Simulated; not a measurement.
## Run report: LaSi, single-point calculation

System: LaSi (Cmcm, 8 atoms in the cell).
Method: DFT, PBE, plane waves, PAW, no spin polarisation.

The structure derives from a Materials Project entry.

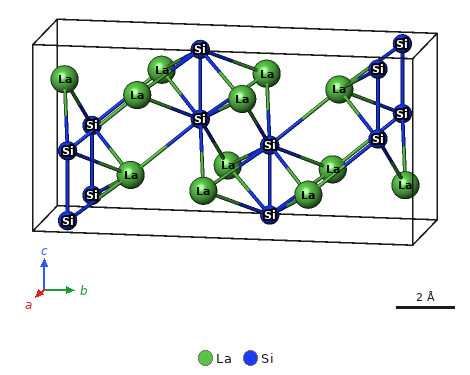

The structure (ball-and-stick view of the cell 2 times as large as that of the calculation, set on its symmetry axes, seen slightly off an axis). An atom can appear more than once, as a periodic image.

## Key numbers

```json
{"quantity": "outcome", "value": "converged"}
{"quantity": "space group (tolerance 0.01 Å)", "value": "Cmcm (63)"}
{"quantity": "electrons treated", "value": "60"}
{"quantity": "free energy", "value": "−27549.6359 eV"}
{"quantity": "Fermi energy", "value": "10.590 eV"}
{"quantity": "pressure", "value": "−0.31 GPa"}
{"quantity": "largest force (length of the vector)", "value": "0.022 eV/Å"}
{"quantity": "hardware", "value": "8 threads of Intel Xeon @ 2.50GHz (Skylake/Cascade Lake), 189 GiB of memory available, shared host"}
{"quantity": "wall time", "value": "4.8 s (CPU time 29 s)"}
{"quantity": "peak memory", "value": "0.92 GiB"}
```

## Remarks

Settings chosen away from the usual ones: kpoints.mp_grid.shift = [0.5, 0.5, 0.5], scf.mixing.preconditioner = "local_kerker".

## Input
```yaml
crystal:
  lattice:
    - [2.292180421468, -6.754863902094, 0.0]
    - [2.292180421468, 6.754863902094, 0.0]
    - [0.0, 0.0, 6.647107274554]
  atoms:
    - { symbol: La, position: [0.2747152201751, 0.7252847798249, 0.25] }
    - { symbol: La, position: [0.7252847798249, 0.2747152201751, 0.75] }
    - { symbol: La, position: [0.5512371561756, 0.4487628438244, 0.25] }
    - { symbol: La, position: [0.4487628438244, 0.5512371561756, 0.75] }
    - { symbol: Si, position: [0.09136232911636, 0.9086376708836, 0.9372178500015] }
    - { symbol: Si, position: [0.9086376708836, 0.09136232911636, 0.06278214999851] }
    - { symbol: Si, position: [0.9086376708836, 0.09136232911636, 0.4372178500015] }
    - { symbol: Si, position: [0.09136232911636, 0.9086376708836, 0.5627821499985] }
basis:
  ecutwfc: 420
  ecutrho_ratio: 4
kpoints:
  mp_grid: { grid: [6, 6, 4], shift: [0.5, 0.5, 0.5] }
hamiltonian:
  xc: pbe
scf:
  occupations: { method: gaussian, width: 0.05 }
  mixing: { preconditioner: local_kerker }
output:
  forces: true
  stress: true
```

Command:
```bash
dft run input.yaml --threads 8 --pin off --max-ram 12288MiB --backend cpu --events-out ev --progress --plain --runs-dir out
```

## Output
```
Engine: dft, x86_64-unknown-linux-gnu
Pseudopotentials: kind: paw
Pseudopotential: La, paw, valence charge 11, recommended cutoff 420 eV (normal), La.paw
Pseudopotential: Si, paw, valence charge 4, recommended cutoff 420 eV (normal), Si.paw
Functional definition: PBE
  parameter kappa = 0.804
  parameter beta = 0.06672455060314922
  exchange = pbe_x(kappa = kappa, mu = beta*pi^2/3)
  correlation = pbe_c(beta = beta)
Crystal: 8 atoms, lattice volume = 205.839 Å³
Basis set: ecut = 420 eV, 4023 PW (Γ), exchange–correlation on 96×96×90 points (8 copies of the dense FFT grid, shifted against one another)
Bands: 38, of which v1, the nominal top of the filled ones, is band 30 counted from 1 (29 counted from 0)
Symmetry: 8 space group operations
Space group: Cmcm (ITA 63), of the structure as read, at distance tolerance 5.9e-5 Å
k-points: 24 of 144
Non-local potential: La, projectors of the file, l = 0: 3, l = 1: 2, l = 2: 2, l = 3: 3
Non-local potential: Si, projectors of the file, l = 0: 2, l = 1: 2, l = 2: 2
PAW form: soft (Blöchl's): semilocal exchange-correlation on the pseudo side does not see the compensation charge
PAW one-centre angular grid: La, 590 points (default); XC on 64 Gauss nodes
PAW one-centre angular grid: Si, 110 points (default); XC on 64 Gauss nodes
Initial density: superposition of atomic densities (neutral atoms: chi_scale 0, normalization atom), corrected by the library's trained network
Initial wavefunctions: pseudopotential atomic-orbital guess
Functional: x = pbe(κ = 0.804, μ = 0.2195149727645171), c = pbe(β = 0.06672455060314922)
SCF iter   1: F=—  HF=-27549.645690 eV  |F-HF|=—  |Δ(HF+E_count)|=         —  Δρ=3.08e-3  dr2=6.82e-2  ethr=1.77e-3  ⟨swp⟩=7.4  Hψ=4874  notcnv=0
SCF iter   2: F=—  HF=-27549.635200 eV  |F-HF|=—  |Δ(HF+E_count)|=   1.05e-2  Δρ=1.53e-3  dr2=3.93e-3  ethr=1.14e-4  ⟨swp⟩=3.9  Hψ=1733  notcnv=0  defer=60
SCF iter   3: F=—  HF=-27549.635586 eV  |F-HF|=—  |Δ(HF+E_count)|=   3.86e-4  Δρ=7.73e-4  dr2=9.22e-4  ethr=6.55e-6  ⟨swp⟩=2.5  Hψ=1606  notcnv=0  defer=60
SCF iter   4: F=—  HF=-27549.635854 eV  |F-HF|=—  |Δ(HF+E_count)|=   2.68e-4  Δρ=8.17e-5  dr2=9.32e-6  ethr=1.54e-6  ⟨swp⟩=2.3  Hψ=1401  notcnv=0  defer=60
SCF iter   5: F=—  HF=-27549.635888 eV  |F-HF|=—  |Δ(HF+E_count)|=   3.46e-5  Δρ=1.27e-5  dr2=2.29e-7  ethr=1.55e-8  ⟨swp⟩=2.5  Hψ=1643  notcnv=0  defer=60
SCF iter   6: F=-27549.635889 eV  HF=-27549.635889 eV  |F-HF|=5.06e-10  |Δ(HF+E_count)|=   1.08e-7  Δρ=1.75e-6  dr2=5.22e-9  ethr=1.67e-10  ⟨swp⟩=4.5  Hψ=3283  notcnv=0
SCF 1 converged in 6 iterations: F = -27549.635889 eV  dr2 = 5.22e-9
  greatest PAW one-centre occupation: 0.972 electrons in one spin orbital (limit 2), on the La atom at site 1 (counted from 0), in its partial waves of l = 0
```

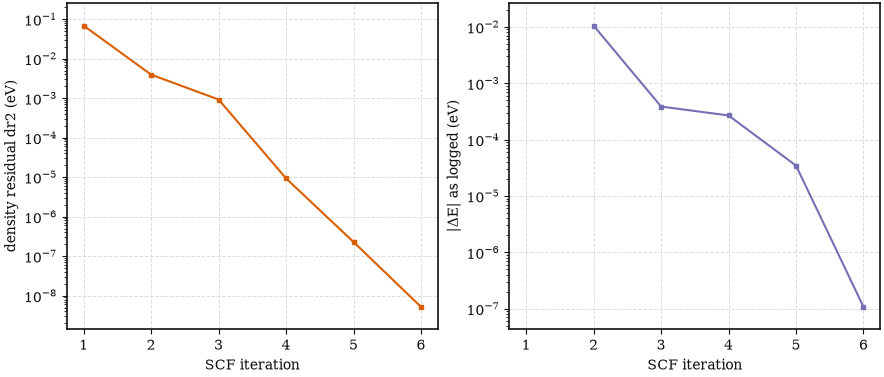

Convergence of the self-consistent field: density residual dr2 and size of the energy change against the SCF iteration. The residual falls at every step.

```
SCF converged after 6 iterations
Free energy (F): -27549.635889 eV
Harris-Foulkes:  -27549.635889 eV  (|F-HF|=5.06e-10)
Internal energy: -27549.629632 eV  (E = F + TS)
E sigma→0 (E₀):  -27549.632760 eV
Entropy (-TS):   -0.006256 eV (-0.782 meV/atom)
Fermi energy:    10.589803 eV
--- Per-component energies (eV) ---
  E_band       = -106.272064
  E_kinetic    = 930.607456
  E_local      = -1368.224163  (includes V_loc(G=0)·N_el)
  E_nonlocal   = 482.330210
  E_hartree    = 445.602738
  E_xc         = -780.238713
  E_vxc        = -780.137493  (∫ρ·V_xc dr)
  E_paw        = -23714.863647  (= ΣΔE_a)
  E_vpaw       = -262.052805  (= ΣTr[D̂ρ^β])
  E_aug_tail   = 0.000025  (compensation charges beyond the density's cutoff)
  E_ewald      = -3544.843538
  E_smearing   = -0.006256  (= −TS)
  E_closure    = -0.000000  (closes the sum)
  Σ components = -27549.635889   (vs F -27549.635889, Δ=0.00e0)
--- Forces (eV/Å), atoms counted from 1 ---
  atom   1  La    -0.00000000    -0.02247031     0.00000000
  atom   2  La     0.00000000     0.02247031     0.00000000
  atom   3  La     0.00000000    -0.00551329     0.00000000
  atom   4  La    -0.00000000     0.00551329     0.00000000
  atom   5  Si    -0.00000000     0.01518569     0.01539011
  atom   6  Si     0.00000000    -0.01518569    -0.01539011
  atom   7  Si     0.00000000    -0.01518569     0.01539011
  atom   8  Si    -0.00000000     0.01518569    -0.01539011
  max |Σ_I F_I| component: 1.39e-17 eV/Å
--- Stress (GPa, compression-positive) ---
       -0.277698       0.000000      -0.000000
        0.000000      -0.612808      -0.000000
       -0.000000      -0.000000      -0.049484
  P = ⅓ Tr σ = -0.3133 GPa (-3.133 kbar)
```
